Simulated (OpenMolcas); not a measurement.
**Multiconfigurational calculation, with input and output: V⁴⁺**

System: V⁴⁺, among 5 point charges of −1.3 e at 1.65 Å, trigonal bipyramid (D3h), axial distortion 1.13, whose field is part of the energies.
Method: state-averaged CASSCF, active space 1 electron in the shell 3d, basis ANO-RCC-VTZP, DKH2 scalar Hamiltonian, spin-orbit coupling by RASSI with atomic mean-field integrals (OpenMolcas).

### The input
```
&GATEWAY
Coord
1

V 0.0 0.0 0.0
Basis=ANO-RCC-VTZP
Group=NoSym
NoMove
AngMom=0.0 0.0 0.0
AMFI
XField
5 Angstrom 0
1.650000 0.000000 0.000000 -1.300000
-0.825000 1.428942 0.000000 -1.300000
-0.825000 -1.428942 0.000000 -1.300000
0.000000 0.000000 1.864500 -1.300000
0.000000 0.000000 -1.864500 -1.300000
&SEWARD
&RASSCF
FileOrb=start.orb
Symmetry=1
Spin=2
nActEl=1 0 0
Inactive=9
Ras2=5
CIRoot=5 5 1
SDav=5
CIMx=300
Iter=120 100
PrWF=0.3
OrbListing=Nothing
MaxOrb=0
>>> COPY $Project.JobIph JOB001
&RASSI
NrOfJobIphs=1 5
1 2 3 4 5
IphNames
JOB001
EJob
SpinOrbit
DIPRint=1.0
SOCoupling=1000.0
Subsets=2
Property=9
'ANGMOM' 1 'ANGMOM' 2 'ANGMOM' 3 'MLTPL  1' 1 'MLTPL  1' 2 'MLTPL  1' 3
'AMFI' 1 'AMFI' 2 'AMFI' 3
SOProperty=3
'ANGMOM' 1 'ANGMOM' 2 'ANGMOM' 3
```

The file start.orb holds starting orbitals from an earlier step. A driver script formed the levels outside the program, from RASSI's spin-orbit matrix and the active-space energies, averaged over the components of each term or state.

Run as:
```bash
OMP_NUM_THREADS=1 MOLCAS_MEM=1689 MOLCAS_PROJECT=a pymolcas a.inp > a.log  # once for each step of the input, in one work folder
```

### Output (extracts)
```
--- SEWARD ---
Basis set label: V.ANO-RCC...6S5P3D2F1G.

      Electronic valence basis set:
      ------------------
      Associated Effective Charge  23.000000 au
      Associated Actual Charge     23.000000 au
      Nuclear Model: Point charge

      Shell  nPrim  nBasis  Cartesian Spherical Contaminant
         s      21       6        X
         p      15       5        X
         d      10       3                 X
         f       6       2                 X
         g       4       1                 X
                  Relativistic Douglas-Kroll-Hess integrals:
                    - DKH order of Hamiltonian: 2
                    - DKH order of Properties : 0
                  Atomic mean-field integrals
--- RASSCF ---
Wave function specifications:
      -----------------------------

      Number of closed shell electrons          18
      Number of electrons in active shells       1
      Max number of holes in RAS1 space          0
      Max nr of electrons in RAS3 space          0
      Number of inactive orbitals                9
      Number of active orbitals                  5
      Number of secondary orbitals              45
      Spin quantum number                      0.5
      State symmetry                             1
Orbital specifications:
      -----------------------

      Symmetry species                           1
                                                 a
      Frozen orbitals                            0
      Inactive orbitals                          9
      Active orbitals                            5
      RAS1 orbitals                              0
      RAS2 orbitals                              5
      RAS3 orbitals                              0
      Secondary orbitals                        45
      Deleted orbitals                           0
      Number of basis functions                 59
      Number of CSFs                             5
      Number of root(s) required                 5
      Iter CI   SX   CI       RASSCF       Energy    max ROT     max BLB   max BLB  Level Ln srch  Step   QN
          iter iter root      energy       change     param      element    value   shift minimum  type update
 Nr of preliminary CI iterations:   1
        1   1   12    0  -952.37613401    0.00E+00   3.05E-01*   7  21 1 -5.31E-01*  0.17   0.00    SX    NO
        2   1   12    0  -952.64915257   -2.73E-01*  9.82E-03    7  24 1 -8.89E-02*  0.34   0.00    SX    NO
        3   1   10    0  -952.65419636   -5.04E-03*  4.67E-03    2  17 1 -9.21E-03*  0.31   0.00    SX    NO
        4   1    9    0  -952.65432681   -1.30E-04* -3.28E-04    6  17 1 -2.53E-03*  0.32   0.00    SX    NO
        5   1    8    0  -952.65433151   -4.70E-06* -1.95E-04    7  14 1  6.42E-04*  0.32   1.10    QN   YES
        6   1    7    0  -952.65433189   -3.82E-07* -1.42E-04    7  14 1  1.82E-04*  0.32   1.20    QN   YES
        7   1    7    0  -952.65433192   -2.94E-08*  1.03E-04    9  26 1  2.58E-05   0.32   1.05    QN   YES
        8   1    5    0  -952.65433192   -2.03E-09   3.60E-05    7  14 1 -6.89E-06   0.32   0.80    QN   YES
      Convergence after  8 iterations
        9   1    5    0  -952.65433192   -2.88E-10   3.60E-05    8  10 1  4.82E-07   0.32   0.80    QN   YES
      Natural orbitals and occupation numbers for root  1
      sym 1:  -0.000000   1.000000   0.000000   0.000000   0.000000
      Natural orbitals and occupation numbers for root  2
      sym 1:   0.000000   0.000000   0.000000   1.000000   0.000000
      Natural orbitals and occupation numbers for root  3
      sym 1:   1.000000   0.000000   0.000000   0.000000  -0.000000
::    RASSCF root number  1 Total energy:   -952.66233905
::    RASSCF root number  2 Total energy:   -952.66233905
::    RASSCF root number  3 Total energy:   -952.65117403
::    RASSCF root number  4 Total energy:   -952.65117403
::    RASSCF root number  5 Total energy:   -952.64463343
--- RASSI ---
SPIN-FREE ENERGIES:
  (Shifted by EMIN (a.u.) =       -952.6623390495)

 SF State       Relative EMIN(au)   Rel lowest level(eV)    D:o, cm**(-1)      L_eff

     1             0.0000000000        0.0000000000              0.0000         2.0
     2             0.0000000000        0.0000000000              0.0000         2.0
     3             0.0111650179        0.3038156149           2450.4382         2.0
     4             0.0111650201        0.3038156738           2450.4387         2.0
     5             0.0177056154        0.4817943407           3885.9334         2.0
     Dipole printing threshold changed to   1.00000000E+00

++ Dipole transition strengths (spin-free states):
   -----------------------------------------------
     for osc. strength at least  1.00000000E+00

  ( Max oscillator strength is only    1.7325051813584637E-007 )
--
Eigenvalues of complex Hamiltonian:
   -----------------------------------
  (Shifted by EMIN (a.u.) =       -952.6623390495)

 SO State       Relative EMIN(au)   Rel lowest level(eV)    D:o, cm**(-1)     J-value

     1            -0.0006472921        0.0000000000              0.0000         1.8
     2            -0.0006472921        0.0000000000              0.0000         1.8
     3             0.0004209821        0.0290692227            234.4591         1.8
     4             0.0004209821        0.0290692227            234.4591         1.8
     5             0.0101896125        0.2948871962           2378.4256         1.3
     6             0.0101896125        0.2948871962           2378.4256         1.3
     7             0.0122660992        0.3513912802           2834.1618         1.2
     8             0.0122660992        0.3513912802           2834.1618         1.2
     9             0.0178062518        0.5021465102           4050.0847         2.2
    10             0.0178062518        0.5021465102           4050.0847         2.2
Weights of the five most important spin-orbit-free states for each spin-orbit state.

 SO State  Total energy (au)           Spin-free states, spin, and weights
 -------------------------------------------------------------------------------------------------------
    1        -0.000647       1 0.5  0.4973    2 0.5  0.4973    5 0.5  0.0055    4 0.5  0.0000    3 0.5  0.0000
    2        -0.000647       1 0.5  0.4973    2 0.5  0.4973    5 0.5  0.0055    4 0.5  0.0000    3 0.5  0.0000
    3         0.000421       2 0.5  0.4936    1 0.5  0.4936    3 0.5  0.0064    4 0.5  0.0064    5 0.5  0.0000
    4         0.000421       2 0.5  0.4936    1 0.5  0.4936    3 0.5  0.0064    4 0.5  0.0064    5 0.5  0.0000
    5         0.010190       3 0.5  0.4936    4 0.5  0.4936    1 0.5  0.0064    2 0.5  0.0064    5 0.5  0.0000
    6         0.010190       3 0.5  0.4936    4 0.5  0.4936    1 0.5  0.0064    2 0.5  0.0064    5 0.5  0.0000
    7         0.012266       4 0.5  0.5000    3 0.5  0.5000    1 0.5  0.0000    2 0.5  0.0000    5 0.5  0.0000
    8         0.012266       4 0.5  0.5000    3 0.5  0.5000    1 0.5  0.0000    2 0.5  0.0000    5 0.5  0.0000
    9         0.017806       5 0.5  0.9945    2 0.5  0.0027    1 0.5  0.0027    3 0.5  0.0000    4 0.5  0.0000
   10         0.017806       5 0.5  0.9945    2 0.5  0.0027    1 0.5  0.0027    3 0.5  0.0000    4 0.5  0.0000
 -------------------------------------------------------------------------------------------------------
```

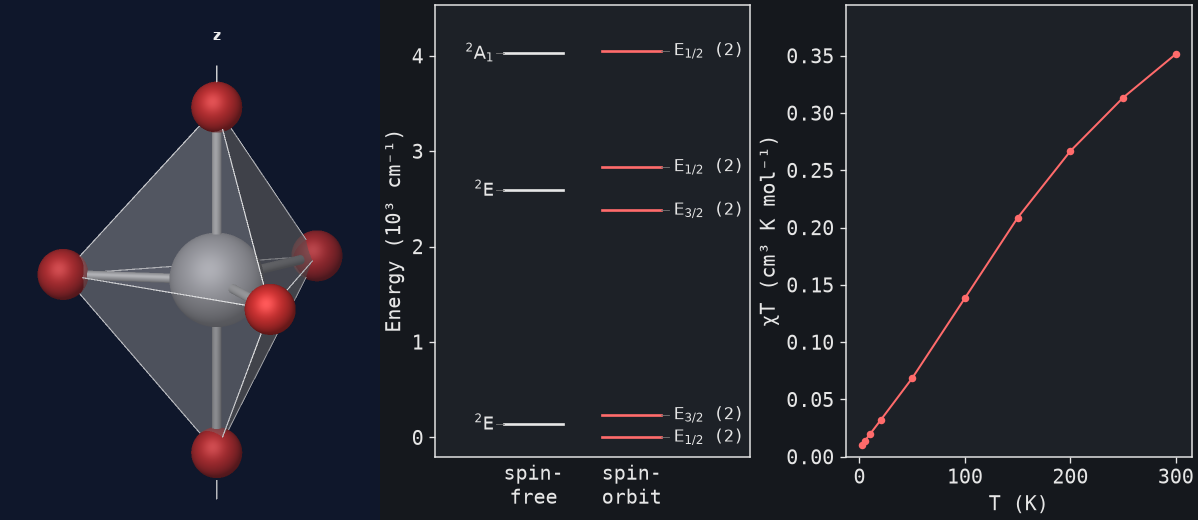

**Figure 1.** V⁴⁺ (3d) among 5 point charges of −1.3 e at 1.65 Å, arranged as: trigonal bipyramid (D3h), axial distortion 1.13, with its levels and susceptibility. Labels give the representation in O, Td, D4 or D3 as the site allows (double group for half-integer spin) where it could be assigned and, in brackets, the degeneracy; spin-free states, where drawn, share the zero of the spin-orbit levels. Powder susceptibility by Van Vleck's formula. The ground level is E₁/₂, a Kramers doublet, 100 % from states of spin multiplicity 2. Its principal g values are 0.01, 0.35 and 0.35, easy-plane. The next level lies at 234 cm⁻¹ (E₃/₂). The lowest spin-free state is ²E, from the free-ion D term; of the same spin there follow at 2,450 cm⁻¹ (²E) and 3,890 cm⁻¹ (²A₁) above it. χT is 0.0101 cm³ K mol⁻¹ at 2 K and 0.351 at 300 K, an effective moment of 1.68 μB.

### Summary

- outcome: converged
- energy of the lowest spin-free term: −952.66234 hartree
- energy of the lowest spin-orbit level: −952.66299 hartree
- largest spread among components of a term: 0.0 cm⁻¹
- hardware: 1 thread of Intel Xeon (Sapphire Rapids), 192 GiB of memory available, shared host
- wall time: 2 s

### Remarks

To bear in mind: point charges lack covalency, field too small at true ligand charges.
